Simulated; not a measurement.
# CsI: states at the band edges and the Seebeck coefficient

CsI (space group Pm3̄m, No. 221); a = 4.567 Å. Bands from Quantum ESPRESSO (PBE and spin–orbit coupling, 10 × 10 × 10 k-points) were interpolated to a fine mesh. Transport follows from them with one relaxation time τ for all states and with bands that stay as they are when carriers are added.

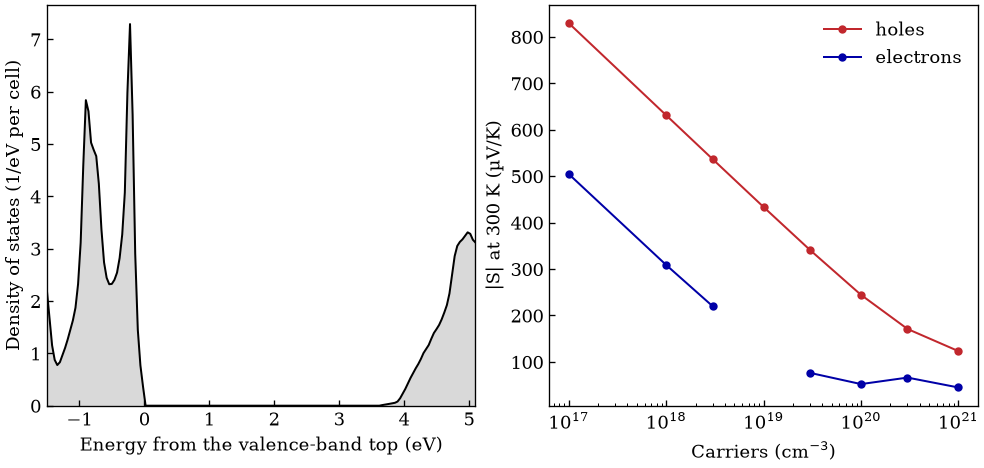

The computed gap is 3.64 eV; gaps from PBE are as a rule too small. Within 0.3 eV of the edges of the gap the cell has 1.1 states below and 0.013 above, both spins counted. Where an edge holds more states, the same number of carriers leaves the Fermi level further out of the band, so |S| is larger for holes: 244 against 52 µV/K for electrons at 10²⁰ cm⁻³. Points that the mesh of k-points doesn't resolve are missing.

Measured cost of this study's runs, whether or not they are used above (CsI, 2 atoms, cutoff 70 Ry), on shared hosts:

| program | run | level | k-mesh | dense mesh | hardware | runs | wall time |
| --- | --- | --- | --- | --- | --- | --- | --- |
| Quantum ESPRESSO's pw.x | SCF | PBE | 4×4×4 | – | 4 MPI ranks of Arm Neoverse V1 | 7 | 4.5 to 7.7 s each |
| Quantum ESPRESSO's pw.x | SCF | PBE | 6×6×6 | – | 4 MPI ranks of Arm Neoverse V1 | 1 | 9.3 s |
| Quantum ESPRESSO's pw.x | states at fixed density | PBE | 14×14×14 | 14×14×14 | 4 MPI ranks of Arm Neoverse V1 | 1 | 56 s |
| Quantum ESPRESSO's pw.x | bands at fixed density | PBE | – | – | 4 MPI ranks of Arm Neoverse V1 | 7 | 4.2 to 95 s each |
| Quantum ESPRESSO's ph.x | phonons by linear response | PBE | 6×6×6 | – | 4 MPI ranks of Arm Neoverse V1 | 1 | 1.9 min |
| Quantum ESPRESSO's dynmat.x | zone-centre modes, IR and Raman | PBE | 6×6×6 | – | 1 thread of Arm Neoverse V1 | 2 | 0.46 to 0.47 s each |
| Quantum ESPRESSO's pw.x | SCF | PBE, spin-orbit | 6×6×6 | – | 4 MPI ranks of Arm Neoverse V1 | 1 | 32 s |
| Quantum ESPRESSO's pw.x | states at fixed density | PBE, spin-orbit | 10×10×10 | 10×10×10 | 4 MPI ranks of Arm Neoverse V1 | 1 | 2 min |
| Quantum ESPRESSO's pw.x | bands at fixed density | PBE, spin-orbit | – | – | 4 MPI ranks of Arm Neoverse V1 | 1 | 7.5 min |

Each time is that of one step. Some steps read the files of earlier runs, which need not all be listed here.

[This study's Quantum ESPRESSO runs used version 7.5.]
